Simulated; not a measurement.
# C₇H₁₀N₂: a spread of methods and bases

Aim: run C₇H₁₀N₂ under a spread of inputs, and see what each costs and gives.

Program: an electronic-structure code, Gaussian basis. Level of theory: the settings change from run to run. These are calculated values, not measurements.

### 1 The relaxed structure

An earlier PBE0-D4 in a triple-zeta def2 set relaxation fixed the geometry.

19 atoms, charge 0, spin multiplicity 1.

Atoms are counted from 1 here; the program's logs count them from 0.

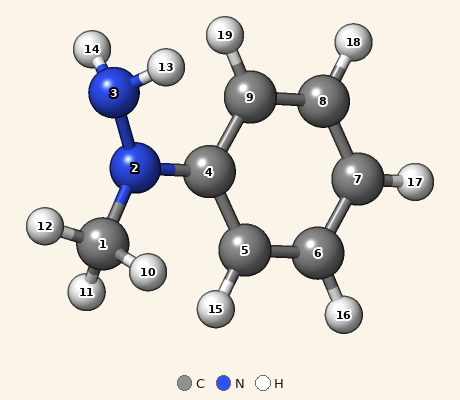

The geometry (carbon grey, nitrogen blue, hydrogen white); atoms are numbered from 1 in the order of the file.

As a file:

```
C     1.7410   -0.0331   -1.7826
N     1.1468   -0.6931   -0.6487
N     2.0451   -1.4407    0.1093
C     0.0265   -0.1540   -0.0425
C    -0.6988    0.8806   -0.6523
C    -1.8371    1.3912   -0.0543
C    -2.2883    0.9045    1.1632
C    -1.5720   -0.1116    1.7759
C    -0.4323   -0.6359    1.1910
H     2.0761    0.9898   -1.5553
H     1.0354    0.0143   -2.6155
H     2.6002   -0.6236   -2.0906
H     2.2340   -0.9843    0.9993
H     1.6532   -2.3550    0.3017
H    -0.3718    1.2915   -1.5975
H    -2.3754    2.1911   -0.5511
H    -3.1787    1.3113    1.6264
H    -1.9019   -0.5091    2.7295
H     0.0979   -1.4338    1.6942
```

### 2 BCCD(T)/def2-mTZVP

Options: coordinates scaled by 0.92, 1 DIIS vectors.

in.yaml reads:

```yaml
crystal:
  periodic: [false, false, false]
  atoms:
    - {symbol: C, position_ang: [1.601766, -0.030480, -1.640022]}
    - {symbol: N, position_ang: [1.055030, -0.637610, -0.596786]}
    - {symbol: N, position_ang: [1.881499, -1.325449, 0.100543]}
    - {symbol: C, position_ang: [0.024356, -0.141652, -0.039124]}
    - {symbol: C, position_ang: [-0.642887, 0.810121, -0.600131]}
    - {symbol: C, position_ang: [-1.690171, 1.279934, -0.050000]}
    - {symbol: C, position_ang: [-2.105246, 0.832119, 1.070185]}
    - {symbol: C, position_ang: [-1.446245, -0.102704, 1.633817]}
    - {symbol: C, position_ang: [-0.397695, -0.585067, 1.095740]}
    - {symbol: H, position_ang: [1.910019, 0.910584, -1.430884]}
    - {symbol: H, position_ang: [0.952569, 0.013170, -2.406273]}
    - {symbol: H, position_ang: [2.392159, -0.573669, -1.923372]}
    - {symbol: H, position_ang: [2.055268, -0.905561, 0.919332]}
    - {symbol: H, position_ang: [1.520980, -2.166609, 0.277603]}
    - {symbol: H, position_ang: [-0.342052, 1.188153, -1.469733]}
    - {symbol: H, position_ang: [-2.185326, 2.015833, -0.506975]}
    - {symbol: H, position_ang: [-2.924393, 1.206359, 1.496307]}
    - {symbol: H, position_ang: [-1.749722, -0.468403, 2.511140]}
    - {symbol: H, position_ang: [0.090081, -1.319060, 1.558632]}
basis:
  gaussian: {orbitals: def2-mTZVP}
hamiltonian: {xc: {name: HF}}
correlation: {method: bccd_t, diis_vectors: 1}
```

On the command line:

```sh
> dft run in.yaml --threads 2 --pin off --events-out ev --progress --plain --max-ram 22528MiB --backend cuda --devices 0, --max-vram 18GiB
```

The program printed, shortened:

```text
Functional definition: HF
  name "HF"
  cite "Fock, Z. Phys. 61, 126 (1930) doi:10.1007/BF01340294"
  parent pbe
[...]
1893 factors; integrals over basis functions are off by at most 8.6e-4 eV
[...]
mean field -10331.30359905 eV, -379.6684044558 hartree, gradient 5.6e-6 eV, S^2 0.000000; 0 other end points of the search recorded, 0 dependent functions left out
9 core orbitals not correlated: weight in the atoms' cores, before any rotation towards them, 1.000 or more for the frozen orbitals, at most 0.000 for the correlated occupied ones
reference -10331.30359905 eV, -379.6684044558 hartree; 24, 24 occupied and 168, 168 virtual orbitals, 1893 factors
second order -33.92360474 eV of doubles, -0.00000000 eV of singles
cycle   1  -34.19421318 eV  change   -2.7e-1 eV  update   1.3e-1
[...]
cycle  14  -35.14922761 eV  change   -1.8e-5 eV  update   2.7e-5
perturbative correction -1.44123935 eV, -0.0529645693 hartree
Total energy: -10367.89406601 eV, -381.0130793147 hartree
```

Wall time 3.5 s (1 × H100 (card shared with other runs) with 2 threads of AMD EPYC 7R13, shared host); peak host memory 0.84 GiB.

### 3 B97M-V/aug-cc-pVDZ

Options: charge +1, multiplicity 2, atoms shaken by 0.08 Å, density fitting with def2-universal-jkfit, a grid of angular degree 11.

in.yaml reads:

```yaml
crystal:
  periodic: [false, false, false]
  atoms:
    - {symbol: C, position_ang: [1.778884, 0.078674, -1.859720]}
    - {symbol: N, position_ang: [1.206760, -0.696806, -0.597126]}
    - {symbol: N, position_ang: [2.109717, -1.379679, 0.005603]}
    - {symbol: C, position_ang: [0.018202, -0.088835, -0.028442]}
    - {symbol: C, position_ang: [-0.780029, 0.923124, -0.678791]}
    - {symbol: C, position_ang: [-1.918098, 1.448723, -0.059732]}
    - {symbol: C, position_ang: [-2.332288, 1.029433, 1.269520]}
    - {symbol: C, position_ang: [-1.537118, -0.112665, 1.818381]}
    - {symbol: C, position_ang: [-0.424043, -0.688308, 1.151112]}
    - {symbol: H, position_ang: [1.948685, 0.987564, -1.487768]}
    - {symbol: H, position_ang: [0.979418, -0.009574, -2.639116]}
    - {symbol: H, position_ang: [2.698604, -0.585673, -2.187173]}
    - {symbol: H, position_ang: [2.233470, -1.070531, 0.982491]}
    - {symbol: H, position_ang: [1.662574, -2.447148, 0.204239]}
    - {symbol: H, position_ang: [-0.423774, 1.234642, -1.601608]}
    - {symbol: H, position_ang: [-2.265360, 2.415003, -0.540688]}
    - {symbol: H, position_ang: [-3.123305, 1.328104, 1.596722]}
    - {symbol: H, position_ang: [-1.795739, -0.447233, 2.749834]}
    - {symbol: H, position_ang: [0.140780, -1.459505, 1.670341]}
basis:
  gaussian: {orbitals: aug-cc-pVDZ, fitting: {mean_field: def2-universal-jkfit}, final_grid: {core_spheres: 5, valence_spheres: 4, degree: 11}}
total_charge: 1
magnetization: {spin_polarized: true, initial_magnetization: 1}
hamiltonian: {xc: {name: B97M-V}}
output: {forces: true}
```

The command is unchanged.

The program printed, shortened:

```text
Functional definition: B97M-V
  name "B97M-V"
  cite "Mardirossian & Head-Gordon, J. Chem. Phys. 142, 074111 (2015) doi:10.1063/1.4907719"
  cite "Becke, J. Chem. Phys. 107, 8554 (1997) doi:10.1063/1.475007"
  cite "Vydrov & Van Voorhis, J. Chem. Phys. 133, 244103 (2010) doi:10.1063/1.3521275"
  # Of w^i u^j: cxij and so on, Table III.
[...]
  gx(w, u) = cx00 + cx01*u + cx02*u^2 + (cx10 + cx11*u)*w
  gss(w, u) = css00 + css02*u^2 + css10*w + (css32*w^3 + css42*w^4)*u^2
  gos(w, u) = cos00 + cos01*u + cos03*u^3 + cos10*w + cos32*w^3*u^2
[...]
      + integral(e_c_pw_mod_opposite_spin*gos(b97_w_opposite, b97_u_opposite)) + vv10(b, c)
859 factors; integrals over basis functions are off by at most 2.7e-1 eV
[...]
mean field -10391.86254589 eV, -381.8939047041 hartree, gradient 3.5e-5 eV, S^2 0.775169; 1 other end points of the search recorded, 0 dependent functions left out
[...]
Atom 9 at     1.948685     0.987564    -1.487768 Å, force     1.082519     3.920657     0.948564 eV/Å
Atom 10 at     0.979418    -0.009574    -2.639116 Å, force     0.901460     0.434979     0.539649 eV/Å
Atom 11 at     2.698604    -0.585673    -2.187173 Å, force    -1.939579     1.804197     0.622458 eV/Å
Atom 12 at     2.233470    -1.070531     0.982491 Å, force     0.200265     0.021992    -0.224721 eV/Å
Atom 13 at     1.662574    -2.447148     0.204239 Å, force     1.688268     3.031160    -0.684577 eV/Å
Atom 14 at    -0.423774     1.234642    -1.601608 Å, force     0.315851     0.922222    -1.647672 eV/Å
Atom 15 at    -2.265360     2.415003    -0.540688 Å, force    -0.166978    -1.439637     0.669890 eV/Å
Atom 16 at    -3.123305     1.328104     1.596722 Å, force    -9.499700     3.773021     4.693882 eV/Å
Atom 17 at    -1.795739    -0.447233     2.749834 Å, force    -0.728246    -0.981090     2.395431 eV/Å
Atom 18 at     0.140780    -1.459505     1.670341 Å, force    -0.179199     0.026675    -0.155606 eV/Å
Dipole moment:     0.151680    -0.076945     0.047265 e Å
```

Run time: 10 s. Hardware: 1 × H100 (card shared with other runs) with 2 threads of AMD EPYC 7R13, shared host; peak host memory 0.84 GiB.

Largest force 14.925 eV/Å, ⟨S²⟩ 0.775.

### 4 MP2/def2-mTZVP

Options: density fitting with def2-universal-jkfit, correlated electrons set to outside_noble_gas.

in.yaml reads:

```yaml
crystal:
  periodic: [false, false, false]
  atoms:
    - {symbol: C, position_ang: [1.741050, -0.033131, -1.782633]}
    - {symbol: N, position_ang: [1.146771, -0.693055, -0.648680]}
    - {symbol: N, position_ang: [2.045108, -1.440705, 0.109286]}
    - {symbol: C, position_ang: [0.026474, -0.153970, -0.042526]}
    - {symbol: C, position_ang: [-0.698791, 0.880566, -0.652316]}
    - {symbol: C, position_ang: [-1.837142, 1.391232, -0.054348]}
    - {symbol: C, position_ang: [-2.288311, 0.904477, 1.163245]}
    - {symbol: C, position_ang: [-1.572005, -0.111634, 1.775888]}
    - {symbol: C, position_ang: [-0.432278, -0.635942, 1.191022]}
    - {symbol: H, position_ang: [2.076108, 0.989765, -1.555309]}
    - {symbol: H, position_ang: [1.035402, 0.014315, -2.615514]}
    - {symbol: H, position_ang: [2.600172, -0.623553, -2.090621]}
    - {symbol: H, position_ang: [2.233986, -0.984305, 0.999273]}
    - {symbol: H, position_ang: [1.653239, -2.355010, 0.301742]}
    - {symbol: H, position_ang: [-0.371796, 1.291471, -1.597536]}
    - {symbol: H, position_ang: [-2.375354, 2.191123, -0.551059]}
    - {symbol: H, position_ang: [-3.178688, 1.311260, 1.626420]}
    - {symbol: H, position_ang: [-1.901872, -0.509133, 2.729500]}
    - {symbol: H, position_ang: [0.097914, -1.433761, 1.694165]}
basis:
  gaussian: {orbitals: def2-mTZVP, fitting: {mean_field: def2-universal-jkfit}}
hamiltonian: {xc: {name: HF}}
correlation: {method: mp2, electrons: outside_noble_gas}
```

On the command line:

```sh
> dft run in.yaml --threads 2 --pin off --events-out ev --progress --plain --max-ram 22528MiB --backend cpu
```

The program printed:

```text
Functional definition: HF
  name "HF"
  cite "Fock, Z. Phys. 61, 126 (1930) doi:10.1007/BF01340294"
  parent pbe
  exchange = exact_x
  correlation = 0
859 factors; integrals over basis functions are off by at most 4.0e-1 eV
mean field evaluation 1: about -10330.1749 eV, gradient 4.5e1 eV
mean field evaluation 2: about -10335.3419 eV, gradient 1.7e1 eV
mean field evaluation 4: about -10336.1153 eV, gradient 1.4e0 eV
mean field evaluation 8: about -10336.1209 eV, gradient 1.8e-6 eV
mean field -10336.12093068 eV, -379.8454381282 hartree, gradient 1.8e-6 eV, S^2 0.000000; 0 other end points of the search recorded, 0 dependent functions left out; unrestricted orbitals would lower it
9 core orbitals not correlated: weight in the atoms' cores, before any rotation towards them, 1.000 or more for the frozen orbitals, at most 0.000 for the correlated occupied ones
reference -10336.12093068 eV, -379.8454381282 hartree; 24, 24 occupied and 168, 168 virtual orbitals, 859 factors
second order -34.57313934 eV of doubles, -0.00000000 eV of singles
Total energy: -10370.69407003 eV, -381.1159775646 hartree
```

It took 3.4 s on 2 threads of AMD EPYC 7R13, shared host; peak memory 0.45 GiB.

### 5 CAM-B3LYP/def2-mTZVPP

Set apart from the defaults: D4 dispersion.

Edit in.yaml of step 4 so:

```diff
@@ -23,4 +23,3 @@
 basis:
-  gaussian: {orbitals: def2-mTZVP, fitting: {mean_field: def2-universal-jkfit}}
-hamiltonian: {xc: {name: HF}}
-correlation: {method: mp2, electrons: outside_noble_gas}
+  gaussian: {orbitals: def2-mTZVPP}
+hamiltonian: {xc: {name: CAM-B3LYP}, dispersion: d4}
```

The command is unchanged.

The program printed, shortened:

```text
Functional definition: CAM-B3LYP
  name "CAM-B3LYP"
  cite "Yanai, Tew & Handy, Chem. Phys. Lett. 393, 51 (2004) doi:10.1016/j.cplett.2004.06.011"
  cite "Iikura, Tsuneda, Yanai & Hirao, J. Chem. Phys. 115, 3540 (2001) doi:10.1063/1.1383587"
  cite "Becke, Phys. Rev. A 38, 3098 (1988) doi:10.1103/PhysRevA.38.3098"
  cite "Lee, Yang & Parr, Phys. Rev. B 37, 785 (1988) doi:10.1103/PhysRevB.37.785"
  cite "Vosko, Wilk & Nusair, Can. J. Phys. 58, 1200 (1980) doi:10.1139/p80-159"
[...]
  # Exact exchange under (alpha + beta erf(omega r))/r, Becke's under what is left of 1/r.
[...]
2176 factors; their error is unknown
573 factors; integrals over basis functions are off by at most 8.2e-6 eV
[...]
mean field -10398.68854194 eV, -382.1447554322 hartree, gradient 6.9e-5 eV, S^2 0.000000; 0 other end points of the search recorded, 0 dependent functions left out
reference -10398.68869141 eV, -382.1447609249 hartree; 33, 33 occupied and 198, 198 virtual orbitals, 2176 factors
Total energy: -10399.13675095 eV, -382.1612268095 hartree
```

It took 6.5 s on 2 threads of AMD EPYC 7R13, shared host; peak memory 0.76 GiB.

### 6 MP2/ANO-RCC-VTZP

Options: charge -1, multiplicity 2, finite nuclei, correlated electrons set to all.

Edit in.yaml of step 5 so:

```diff
@@ -23,3 +23,6 @@
 basis:
-  gaussian: {orbitals: def2-mTZVPP}
-hamiltonian: {xc: {name: CAM-B3LYP}, dispersion: d4}
+  gaussian: {orbitals: ANO-RCC-VTZP, nuclear_model: gaussian}
+total_charge: -1
+magnetization: {spin_polarized: true, initial_magnetization: 1}
+hamiltonian: {xc: {name: HF}}
+correlation: {method: mp2, electrons: all}
```

On the command line:

```sh
> dft run in.yaml --threads 2 --pin off --events-out ev --progress --plain --max-ram 22528MiB --backend cuda --devices 0, --max-vram 18GiB
```

The program printed, shortened:

```text
Functional definition: HF
  name "HF"
  cite "Fock, Z. Phys. 61, 126 (1930) doi:10.1007/BF01340294"
  parent pbe
[...]
2371 factors; integrals over basis functions are off by at most 9.9e-4 eV
[...]
mean field -10340.69941973 eV, -380.0136944973 hartree, gradient 8.3e-6 eV, S^2 1.000202; 15 other end points of the search recorded, 0 dependent functions left out
reference -10340.69941973 eV, -380.0136944973 hartree; 34, 33 occupied and 376, 377 virtual orbitals, 2371 factors
second order -45.91360851 eV of doubles, -0.00000000 eV of singles
Total energy: -10386.61302824 eV, -381.7009884887 hartree
Relativity: scalar
```

Run time: 38 s. Hardware: 1 × H100 (card shared with other runs) with 2 threads of AMD EPYC 7R13, shared host; peak host memory 1.2 GiB.

⟨S²⟩ 1.000. The spin excess of 0.25 shows a contaminated determinant.

(Part 1 of 2 ends here.)
